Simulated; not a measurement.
**Pt: symmetry broken, then relaxed**

The task, for Pt: break the symmetry and see whether a relaxation comes back.

Method: DFT PBEsol, scalar-relativistic, plane waves, PAW.

3 further runs of the same task are left out: 3 set aside as unsound or not needed.

**1. The system as given**

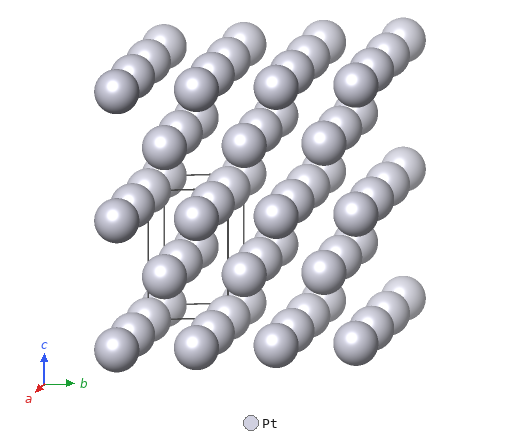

The starting structure, seen slightly off an axis (platinum light grey). 3×3×2 cells are drawn. Atoms on the faces are drawn again on the opposite ones.

Coordinates:

```cif
data_structure
_symmetry_space_group_name_H-M 'P 1'
_symmetry_Int_Tables_number 1
_cell_length_a 2.7028
_cell_length_b 2.7028
_cell_length_c 4.4137
_cell_angle_alpha 90.000
_cell_angle_beta 90.000
_cell_angle_gamma 109.471
_cell_volume 30.40
loop_
_atom_site_label
_atom_site_type_symbol
_atom_site_fract_x
_atom_site_fract_y
_atom_site_fract_z
_atom_site_occupancy
Pt1 Pt 0.00000 0.00000 0.00000 1
Pt2 Pt 0.50000 0.50000 0.50000 1
```

It goes back to an entry of the Materials Project, which need not be the stable form.

It is built from the cell relaxed beforehand with the same method (15.20 Å³/atom).

**2. The reference: the undisturbed cell on the scan's mesh**

The input, input.yaml:

```yaml
crystal:
  lattice:
    - [-1.5604706009, 1.5604706009, 1.5604706009]
    - [1.5604706009, -1.5604706009, 1.5604706009]
    - [3.1209412018, 3.1209412018, 0.0]
  atoms:
    - { symbol: Pt, position: [0.0, 0.0, 0.0] }
    - { symbol: Pt, position: [0.5, 0.5, 0.5] }
basis:
  ecutwfc: 420
kpoints:
  mp_grid: { grid: [14, 14, 8] }
hamiltonian:
  xc: pbesol
scf:
  occupations: { method: gaussian, width: 0.15 }
output:
  forces: true
  stress: true
  eigenvalues: true
  write_density: true
  write_potential: true
  elf: true
  volumetric_format: npy
```

Started as:

```
$ dft run input.yaml --threads 1 --pin off --max-ram 2560MiB --backend cpu --events-out ev --progress --plain --runs-dir out
```

The program printed (excerpt; [...] marks lines left out):

```text
Warning: RAYON_NUM_THREADS=1 ignored (pool sized by the plan → 1); use --threads N
[...]
Pseudopotentials: kind: paw
Pseudopotential: Pt, paw, valence charge 18, recommended cutoff 420 eV (normal), Pt.paw
Functional definition: PBEsol
[...]
Crystal: 2 atoms, lattice volume = 30.399 Å³
Basis set: ecut = 420 eV, 609 PW (Γ), exchange–correlation on 40×40×60 points (8 copies of the dense FFT grid, shifted against one another)
Bands: 22, of which v1, the nominal top of the filled ones, is band 18 counted from 1 (17 counted from 0)
Symmetry: 16 space group operations
Space group: Im-3m (ITA 229), of the structure as read, at distance tolerance 3.1e-5 Å
k-points: 285 of 1568
[...]
SCF iter   1: F=—  HF=-24767.422863 eV  |F-HF|=—  |Δ(HF+E_count)|=         —  Δρ=5.39e-3  dr2=5.60e-3  ethr=1.77e-3  ⟨swp⟩=4.9  Hψ=24168  notcnv=0
[...]
SCF iter   6: F=-24767.423408 eV  HF=-24767.423408 eV  |F-HF|=3.64e-11  |Δ(HF+E_count)|=  5.31e-10  Δρ=8.05e-7  dr2=7.31e-11  ethr=1.90e-11  ⟨swp⟩=4.4  Hψ=33143  notcnv=0
[...]
SCF converged after 6 iterations
Free energy (F): -24767.423408 eV
[...]
E sigma→0 (E₀):  -24767.411451 eV
Entropy (-TS):   -0.023914 eV (-11.957 meV/atom)
Fermi energy:    22.727407 eV
[...]
--- Forces (eV/Å), atoms counted from 1 ---
  atom   1  Pt     0.00000000     0.00000000    -0.00000000
  atom   2  Pt     0.00000000     0.00000000    -0.00000000
[...]
--- Stress (GPa, compression-positive) ---
        0.202079      -0.268159      -0.000000
       -0.268159       0.202079       0.000000
       -0.000000       0.000000       0.258442
  P = ⅓ Tr σ = 0.2209 GPa (2.209 kbar)
--- Band table (eV; the first three rows and the last of 285) ---
  k-point 0: bands = ["-75.4792", "-75.4435", "-29.9129", "-29.6001", "-29.4389", "-29.4329", "-29.4282", "-29.4254", "12.7829", "15.7773", "17.5337", "19.0450", "19.0500", "19.0555", "21.5267", "21.7124", "21.7132", "22.0698", "22.8284", "23.9060", "29.3758", "35.9659"]
[...]
```

Run time: 5 s. Hardware: 1 thread of Intel Xeon 6975P-C (Granite Rapids), shared host; peak memory 0.47 GiB.

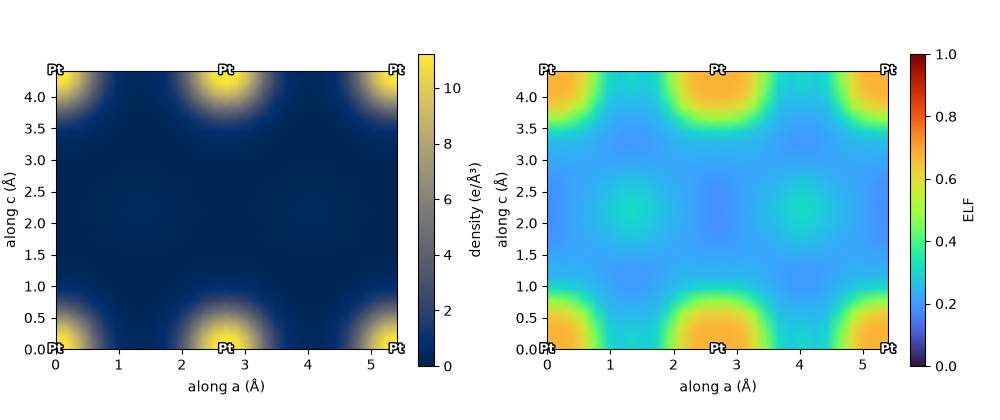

Density (left) and ELF (right) in a lattice plane of the grid's cell (edges 2.70 and 4.41 Å, at 0.000 of the third edge), which holds Pt. Only atoms in the plane are labelled. Both are smooth fields of the valence electrons: close to the nuclei they are not physical.

The cell is repeated 2 times, 2 atoms in all. Reference values: F = -24767.4234 eV; pressure 0.22 GPa; largest force 0.000 eV/Å; gap on the mesh none (metal).

**3. Breaking the symmetry**

Atom 2 moved 0.15 Å. Displacements in the unstrained cell, with the mean shift removed:

```
atom  ux (Å)  uy (Å)  uz (Å)
 Pt1  -0.015  -0.014  -0.072
 Pt2   0.015   0.014   0.072
```

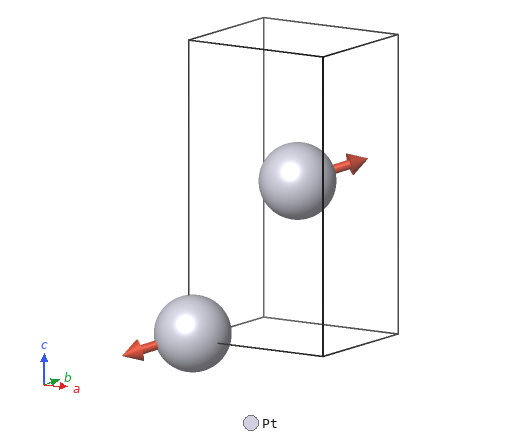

The displacements as arrows, enlarged. Each atom of the cell is drawn once.

**4. The disturbed cell, one point**

input.yaml: that of step 2 with these lines changed.

```diff
@@ -6,4 +6,4 @@
   atoms:
-    - { symbol: Pt, position: [0.0, 0.0, 0.0] }
-    - { symbol: Pt, position: [0.5, 0.5, 0.5] }
+    - { symbol: Pt, position: [-0.0229238347, -0.0232751453, -0.0046824676] }
+    - { symbol: Pt, position: [0.5229238347, 0.5232751453, 0.5046824676] }
 basis:
@@ -20,5 +20 @@
   eigenvalues: true
-  write_density: true
-  write_potential: true
-  elf: true
-  volumetric_format: npy
```

Started as:

```
$ dft run input.yaml --threads 1 --pin off --max-ram 2560MiB --backend cpu --events-out ev --progress --plain --runs-dir out
```

The program printed (excerpt; [...] marks lines left out):

```text
Warning: RAYON_NUM_THREADS=1 ignored (pool sized by the plan → 1); use --threads N
[...]
Pseudopotentials: kind: paw
Pseudopotential: Pt, paw, valence charge 18, recommended cutoff 420 eV (normal), Pt.paw
Functional definition: PBEsol
[...]
Crystal: 2 atoms, lattice volume = 30.399 Å³
Basis set: ecut = 420 eV, 609 PW (Γ), exchange–correlation on 40×40×60 points (8 copies of the dense FFT grid, shifted against one another)
Bands: 22, of which v1, the nominal top of the filled ones, is band 18 counted from 1 (17 counted from 0)
Symmetry: 2 space group operations
Space group: P-1 (ITA 2), of the structure as read, at distance tolerance 3.1e-5 Å
k-points: 788 of 1568
[...]
SCF iter   1: F=—  HF=-24767.361063 eV  |F-HF|=—  |Δ(HF+E_count)|=         —  Δρ=5.76e-3  dr2=6.25e-3  ethr=1.77e-3  ⟨swp⟩=5.0  Hψ=66853  notcnv=0
[...]
SCF iter   6: F=-24767.361488 eV  HF=-24767.361488 eV  |F-HF|=3.75e-9  |Δ(HF+E_count)|=   7.94e-8  Δρ=5.83e-6  dr2=8.18e-9  ethr=2.78e-10  ⟨swp⟩=4.9  Hψ=65995  notcnv=0
[...]
SCF converged after 6 iterations
Free energy (F): -24767.361488 eV
[...]
E sigma→0 (E₀):  -24767.349559 eV
Entropy (-TS):   -0.023858 eV (-11.929 meV/atom)
Fermi energy:    22.748463 eV
[...]
--- Forces (eV/Å), atoms counted from 1 ---
  atom   1  Pt     0.38390467     0.38536004     0.71564482
  atom   2  Pt    -0.38390467    -0.38536004    -0.71564482
[...]
--- Stress (GPa, compression-positive) ---
        2.154435       1.037975       1.161318
        1.037975       2.158796       1.170302
        1.161317       1.170302       0.699423
  P = ⅓ Tr σ = 1.6709 GPa (16.709 kbar)
--- Band table (eV; the first three rows and the last of 788) ---
  k-point 0: bands = ["-75.4862", "-75.4472", "-29.9447", "-29.6069", "-29.4432", "-29.4365", "-29.4279", "-29.4207", "12.7838", "15.7930", "17.5538", "18.9676", "19.0232", "19.0930", "21.5232", "21.6736", "21.7544", "21.9913", "22.8450", "23.8004", "29.3879", "36.0685"]
[...]
```

Wall time 11 s (1 thread of Intel Xeon 6975P-C (Granite Rapids), shared host); peak memory 0.66 GiB.

(Part 1 of 2 ends here.)
